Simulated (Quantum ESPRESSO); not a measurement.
# FeO2: parallel and opposed starts, part 2 of 2

Wanted: the moments of FeO2 and the energy of each order that was tried.

Quantum ESPRESSO 7.5; PBE with U = 4.5 eV on Fe d (ortho-atomic projectors); plane waves with GBRV 1.5 PBE potentials, no spin-orbit coupling.

So far, absolute magnetization (μB): step 2 (run 1, typed as ferro ++) 8.49.

**3. Run 2 (antiferro +−)**

pw.py reads:

```python
from ase import Atoms
from ase.calculators.espresso import Espresso, EspressoProfile

atoms = Atoms(['Fe', 'Fe', 'O', 'O', 'O', 'O'],
    cell=[[4.609413, 0.0, 0.0],
         [0.0, 4.609413, 0.0],
         [0.0, 0.0, 2.977108]],
    scaled_positions=[[0.0, 0.0, 0.0],
         [0.5, 0.5, 0.5],
         [0.809456, 0.190544, 0.5],
         [0.309456, 0.309456, 0.0],
         [0.690544, 0.690544, 0.0],
         [0.190544, 0.809456, 0.5]],
    pbc=True,
    magmoms=[4.0, -4.0, 0.0, 0.0, 0.0, 0.0])
input_data = {
    'control': {'calculation': 'scf', 'prefix': 'pwscf', 'outdir': './tmp', 'disk_io': 'nowf'},
    'system': {'ecutwfc': 40.0, 'ecutrho': 280.0, 'nbnd': 38, 'occupations': 'smearing', 'smearing': 'fd', 'degauss': 0.00734986, 'nspin': 2},
    'electrons': {'conv_thr': 1.2e-08, 'electron_maxstep': 150, 'mixing_beta': 0.3},
}
atoms.calc = Espresso(
    profile=EspressoProfile(command='mpirun -n 2 pw.x -nk 2', pseudo_dir='pseudo'),
    pseudopotentials={'O': 'o_pbe_v1.2.uspp.F.UPF', 'Fe': 'fe_pbe_v1.5.uspp.F.UPF'},
    input_data=input_data,
    kpts=(8, 8, 8),
    koffset=(0, 0, 0),
    additional_cards=['HUBBARD {ortho-atomic}', 'U Fe-3d 4.5000', 'U Fe1-3d 4.5000'])
energy = atoms.get_potential_energy(force_consistent=True)
print(f'free energy: {energy:.6f} eV')
print('site moments (muB):', atoms.get_magnetic_moments().round(3))
```

On the command line:

```
> OMP_NUM_THREADS=1 python3 pw.py > pw.log
```

What it wrote:

```text
[banner, memory and clock lines left out]
AssertionError
(pw.x finished, but the reader of ASE stopped at the Hubbard occupations in its output; the numbers below come from pw.x itself.)

--- espresso.pwo ---
Program PWSCF v.7.5 starts

Warning: card &CELL ignored
Warning: card &FCP ignored
Warning: card &RISM ignored

     Message from routine setup:
     using ibrav=0 with symmetry is DISCOURAGED, use correct ibrav instead

     bravais-lattice index     =            0
     lattice parameter (alat)  =       8.7105  a.u.
     unit-cell volume          =     426.8570 (a.u.)^3
     number of atoms/cell      =            6
     number of atomic types    =            3
     number of electrons       =        56.00
     number of Kohn-Sham states=           38
     kinetic-energy cutoff     =      40.0000  Ry
     charge density cutoff     =     280.0000  Ry
     scf convergence threshold =      1.2E-08
     mixing beta               =       0.3000
     number of iterations used =            8  plain     mixing
     Exchange-correlation= SLA  PW   PBE  PBE
                           (   1   4   3   4   0   0   0)
     Hubbard projectors: ortho-atomic
     Hubbard parameters of DFT+U (Dudarev formulation) in eV:
     U(Fe-3d) =  4.5000
     U(Fe1-3d) =  4.5000

     Internal variables: lda_plus_u =T, lda_plus_u_kind = 0

     Internal variables: orbital_resolved =F, hub_pot_fix =F, apply_U = F

     celldm(1)=   8.710528  celldm(2)=   0.000000  celldm(3)=   0.000000
     celldm(4)=   0.000000  celldm(5)=   0.000000  celldm(6)=   0.000000

     crystal axes: (cart. coord. in units of alat)
               a(1) = (   1.000000   0.000000   0.000000 )
               a(2) = (   0.000000   1.000000   0.000000 )
               a(3) = (   0.000000   0.000000   0.645876 )

     reciprocal axes: (cart. coord. in units 2 pi/alat)
               b(1) = (  1.000000  0.000000  0.000000 )
               b(2) = (  0.000000  1.000000  0.000000 )
               b(3) = (  0.000000  0.000000  1.548285 )

     PseudoPot. # 1 for Fe read from file:
     fe_pbe_v1.5.uspp.F.UPF
     Pseudo is Ultrasoft + core correction, Zval = 16.0

     PseudoPot. # 2 for Fe read from file:
     fe_pbe_v1.5.uspp.F.UPF
     Pseudo is Ultrasoft + core correction, Zval = 16.0

     PseudoPot. # 3 for O  read from file:
     o_pbe_v1.2.uspp.F.UPF
     Pseudo is Ultrasoft + core correction, Zval =  6.0

     atomic species   valence    mass     pseudopotential
     Fe               16.00    55.84500     Fe( 1.00)
     Fe1              16.00    55.84500     Fe( 1.00)
     O                 6.00    15.99900     O ( 1.00)

     Starting magnetic structure
     atomic species   magnetization
     Fe              0.250
     Fe1            -0.250
     O               0.000

      8 Sym. Ops., with inversion, found

   Cartesian axes

     site n.     atom                  positions (alat units)
         1        Fe     tau(   1) = (   0.0000000   0.0000000   0.0000000  )
         2        Fe1    tau(   2) = (   0.5000000   0.5000000   0.3229379  )
         3        O      tau(   3) = (   0.8094560   0.1905440   0.3229379  )
         4        O      tau(   4) = (   0.3094560   0.3094560   0.0000000  )
         5        O      tau(   5) = (   0.6905440   0.6905440   0.0000000  )
         6        O      tau(   6) = (   0.1905440   0.8094560   0.3229379  )

     number of k points=   105  Fermi-Dirac smearing, width (Ry)=  0.0073

     Number of k-points >= 100: set verbosity='high' to print them.

     Dense  grid:    33673 G-vectors     FFT dimensions: (  48,  48,  30)

     Smooth grid:    14627 G-vectors     FFT dimensions: (  36,  36,  24)

     Check: negative core charge=   -0.000035
     Generating pointlists ...
     new r_m :   0.1735 (alat units)  1.5112 (a.u.) for type    1
     new r_m :   0.1735 (alat units)  1.5112 (a.u.) for type    2
     new r_m :   0.1735 (alat units)  1.5112 (a.u.) for type    3

     Initial potential from superposition of free atoms

     starting charge      54.0000, renormalised to      56.0000

     STARTING HUBBARD OCCUPATIONS:

     =================== HUBBARD OCCUPATIONS ===================
     ------------------------ ATOM    1 ------------------------
     Tr[ns(  1)] (up, down, total) =   5.00000  0.00000  5.00000
     Atomic magnetic moment for atom   1 =   5.00000
     [... lines left out ...]
     ------------------------ ATOM    2 ------------------------
     Tr[ns(  2)] (up, down, total) =   0.00000  5.00000  5.00000
     Atomic magnetic moment for atom   2 =  -5.00000
     [... lines left out ...]
     Number of occupied Hubbard levels =   10.0000

     Atomic wfc used for Hubbard projectors are orthogonalized

     Starting wfcs are   42 randomized atomic wfcs

     Self-consistent Calculation

     iteration #  1     ecut=    40.00 Ry     beta= 0.30
     Davidson diagonalization with overlap
     ethr =  1.00E-02,  avg # of iterations =  3.1

     =================== HUBBARD OCCUPATIONS ===================
     ------------------------ ATOM    1 ------------------------
     Tr[ns(  1)] (up, down, total) =   4.41229  0.32918  4.74147
     Atomic magnetic moment for atom   1 =   4.08311
     [... lines left out ...]
     ------------------------ ATOM    2 ------------------------
     Tr[ns(  2)] (up, down, total) =   0.32919  4.41202  4.74120
     Atomic magnetic moment for atom   2 =  -4.08283
     [... lines left out ...]
     Number of occupied Hubbard levels =    9.4827

     total energy              =    -628.57912248 Ry
     estimated scf accuracy    <       3.10868746 Ry

     total magnetization       =     0.00 Bohr mag/cell
     absolute magnetization    =     8.46 Bohr mag/cell

     iteration #  2     ecut=    40.00 Ry     beta= 0.30
     Davidson diagonalization with overlap
     ethr =  5.55E-03,  avg # of iterations =  2.0

     total energy              =    -629.02670599 Ry
     estimated scf accuracy    <       2.32612715 Ry

     total magnetization       =     0.00 Bohr mag/cell
     absolute magnetization    =     6.83 Bohr mag/cell

     [... further iterations left out ...]

     iteration # 13     ecut=    40.00 Ry     beta= 0.30
     Davidson diagonalization with overlap
     ethr =  1.97E-10,  avg # of iterations =  2.0

     total energy              =    -629.42196503 Ry
     estimated scf accuracy    <       0.00000002 Ry

     total magnetization       =     0.00 Bohr mag/cell
     absolute magnetization    =     8.31 Bohr mag/cell

     iteration # 14     ecut=    40.00 Ry     beta= 0.30
     Davidson diagonalization with overlap
     ethr =  4.06E-11,  avg # of iterations =  1.9

     Magnetic moment per site  (integrated on atomic sphere of radius R)
     atom   1 (R=0.173)  charge= 12.8346  magn=  3.5790
     atom   2 (R=0.173)  charge= 12.8346  magn= -3.5790
     atom   3 (R=0.173)  charge=  5.2886  magn=  0.0105
     atom   4 (R=0.173)  charge=  5.2886  magn= -0.0105
     atom   5 (R=0.173)  charge=  5.2886  magn= -0.0105
     atom   6 (R=0.173)  charge=  5.2886  magn=  0.0105

     End of self-consistent calculation

     =================== HUBBARD OCCUPATIONS ===================
     ------------------------ ATOM    1 ------------------------
     Tr[ns(  1)] (up, down, total) =   4.79677  0.90803  5.70480
     Atomic magnetic moment for atom   1 =   3.88875
     [... lines left out ...]
     ------------------------ ATOM    2 ------------------------
     Tr[ns(  2)] (up, down, total) =   0.90805  4.79676  5.70481
     Atomic magnetic moment for atom   2 =  -3.88871
     [... lines left out ...]
     Number of occupied Hubbard levels =   11.4096

     Number of k-points >= 100: set verbosity='high' to print the bands.

     the Fermi energy is     8.0291 ev

!    total energy              =    -629.42196508 Ry
     estimated scf accuracy    <          4.5E-09 Ry
     smearing contrib. (-TS)   =      -0.00951841 Ry
     internal energy E=F+TS    =    -629.41244666 Ry

     The total energy is F=E-TS. E is the sum of the following terms:
     one-electron contribution =    -369.14569392 Ry
     hartree contribution      =     208.63076587 Ry
     xc contribution           =     -87.23844675 Ry
     ewald contribution        =    -381.94862358 Ry
     Hubbard energy            =       0.28955172 Ry

     total magnetization       =     0.00 Bohr mag/cell
     absolute magnetization    =     8.31 Bohr mag/cell

     convergence has been achieved in  14 iterations
```

Wall time 2.5 min (2 MPI ranks of Arm Neoverse V1, shared host); peak memory 0.61 GiB; 5 min of CPU time.

Spin moment in the atom's sphere by atom:

```csv
atom,spin moment in the atom's sphere (μB)
Fe1,3.58
Fe2,-3.58
O3,0.01
O4,-0.01
O5,-0.01
O6,0.01
```

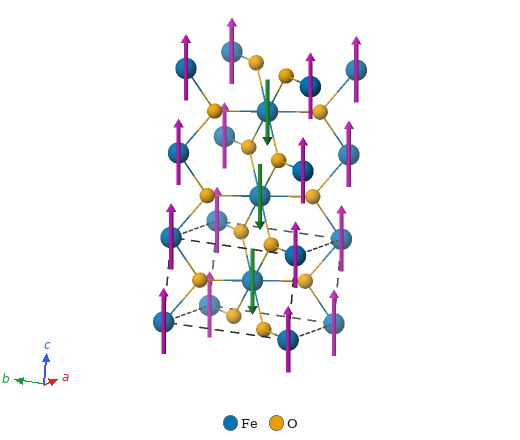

Spin moment in the atom's sphere as arrows, the longest 3.58 μB. Up and down stand for the sign. Arrows give size and sign along the axis of quantisation, drawn up and down the page. The two directions have two colours. 1×1×3 cells are drawn. Some periodic images of atoms are drawn too.

Read from the output:

```yaml
smearing_term_ts: 0.1295 eV
magnetization: 0 μB
absolute_magnetization: 8.309 μB
final_state: antiferromagnetic
```

**4. Run 3 (no spin polarisation)**

pw.py reads:

```python
from ase import Atoms
from ase.calculators.espresso import Espresso, EspressoProfile

atoms = Atoms(['Fe', 'Fe', 'O', 'O', 'O', 'O'],
    cell=[[4.609413, 0.0, 0.0],
         [0.0, 4.609413, 0.0],
         [0.0, 0.0, 2.977108]],
    scaled_positions=[[0.0, 0.0, 0.0],
         [0.5, 0.5, 0.5],
         [0.809456, 0.190544, 0.5],
         [0.309456, 0.309456, 0.0],
         [0.690544, 0.690544, 0.0],
         [0.190544, 0.809456, 0.5]],
    pbc=True)
input_data = {
    'control': {'calculation': 'scf', 'prefix': 'pwscf', 'outdir': './tmp', 'disk_io': 'nowf'},
    'system': {'ecutwfc': 40.0, 'ecutrho': 280.0, 'nbnd': 38, 'occupations': 'smearing', 'smearing': 'fd', 'degauss': 0.00734986},
    'electrons': {'conv_thr': 1.2e-08, 'electron_maxstep': 150, 'mixing_beta': 0.3},
}
atoms.calc = Espresso(
    profile=EspressoProfile(command='mpirun -n 2 pw.x -nk 2', pseudo_dir='pseudo'),
    pseudopotentials={'O': 'o_pbe_v1.2.uspp.F.UPF', 'Fe': 'fe_pbe_v1.5.uspp.F.UPF'},
    input_data=input_data,
    kpts=(8, 8, 8),
    koffset=(0, 0, 0),
    additional_cards=['HUBBARD {ortho-atomic}', 'U Fe-3d 4.5000'])
energy = atoms.get_potential_energy(force_consistent=True)
print(f'free energy: {energy:.6f} eV')
```

On the command line:

```
> OMP_NUM_THREADS=1 python3 pw.py > pw.log
```

What it wrote:

```text
     [... lines left out ...]
AssertionError: ((2, 0), 75)
(pw.x finished, but the reader of ASE stopped at the Hubbard occupations in its output; the numbers below come from pw.x itself.)
--- espresso.pwo ---
Program PWSCF v.7.5 starts
     [... lines left out ...]
     number of atoms/cell      =            6
     [... lines left out ...]
     number of electrons       =        56.00
     number of Kohn-Sham states=           38
     kinetic-energy cutoff     =      40.0000  Ry
     charge density cutoff     =     280.0000  Ry
     scf convergence threshold =      1.2E-08
     [... lines left out ...]
     16 Sym. Ops., with inversion, found ( 8 have fractional translation)
     [... lines left out ...]
     number of k points=    75  Fermi-Dirac smearing, width (Ry)=  0.0073
     [... lines left out ...]
     iteration # 18     ecut=    40.00 Ry     beta= 0.30
     [... lines left out ...]
     Tr[ns(  1)] =   6.08833
     [... lines left out ...]
     Tr[ns(  2)] =   6.08833
     [... lines left out ...]
     the Fermi energy is     7.5632 ev
!    total energy              =    -629.15209157 Ry
     estimated scf accuracy    <          2.5E-09 Ry
     smearing contrib. (-TS)   =      -0.00695881 Ry
     [... lines left out ...]
     convergence has been achieved in  18 iterations
```

Wall time 70 s (2 MPI ranks); peak memory 0.45 GiB.

This step gave:

- smearing term TS: 0.09468 eV
- final state: non-magnetic (no spin polarisation)

**5. Ranking**

An order is kept where moments of 0.15 μB or more survive with the typed signs; meshes match where a doubled cell samples the same k points as the first cell.

Orders:

```csv
start,final state,typed order kept,energy over the lowest (meV a seeded atom),largest site moment (μB),net moment (μB a cell of the first run),mesh matched,CPU time (s)
ferro ++,ferromagnetic,yes,0,3.62,8.049,yes,212.9
antiferro +-,antiferromagnetic,yes,95.76,3.579,0,yes,300.8
no spin polarisation,non-magnetic,-,1932,0,0,yes,139.4
```

**6. Occupations of the corrected shells in the lowest state**

Occupations of the Hubbard shells:

```csv
block,type,shell,spin,electrons,occupation numbers
1,Fe,3d,up,4.795,0.875 0.929 0.995 0.997 0.999
1,Fe,3d,down,0.8697,0.060 0.124 0.132 0.245 0.308
2,Fe,3d,up,4.795,0.875 0.929 0.995 0.997 0.999
2,Fe,3d,down,0.8697,0.060 0.124 0.132 0.245 0.308
```

**7. What came out**

```
lowest state found                       : ferromagnetic (from ferro ++)
largest site moment                      : 3.62 μB
next state with moments                  : antiferromagnetic, 95.8 meV a seeded atom higher
state without moments (under the same U) : 1932 meV a seeded atom higher
```

**Reading.** Under a U the spinless run pays the Hubbard penalty of a partly filled shell, so its energy overstates what forming the moments gains. The smearing terms TS of the orders run from 27 to 65 meV a seeded atom, so the differences would change at a smaller width: an order with a larger TS is lowered more by the smearing. This is the lowest of 3 collinear or spinless starts, no proof of the ground state. Energies are free energies at an electronic temperature of 1160 K, which lowers moments and differences where the moments are itinerant. The smearing term is large for its width, so states at the Fermi level are partly filled: at this level the cell is a metal or has a gap of a few widths at most.

[Logs and program files are shortened in this print: banners, set-up blocks, solver, clock and traceback lines can be left out without a mark of their own.]

[Logs are printed without paths, hosts, clocks, repeated set-up lines and the standing remarks that a program may print on its own settings, such as how far it seeks lower states.]

[Hosts, paths, dates, database ids (printed as entryN), source tags and the programs' standing remarks are cut or masked in the printed files.]

[Where a cell is said to come from a database of computed structures, the database is the Materials Project.]
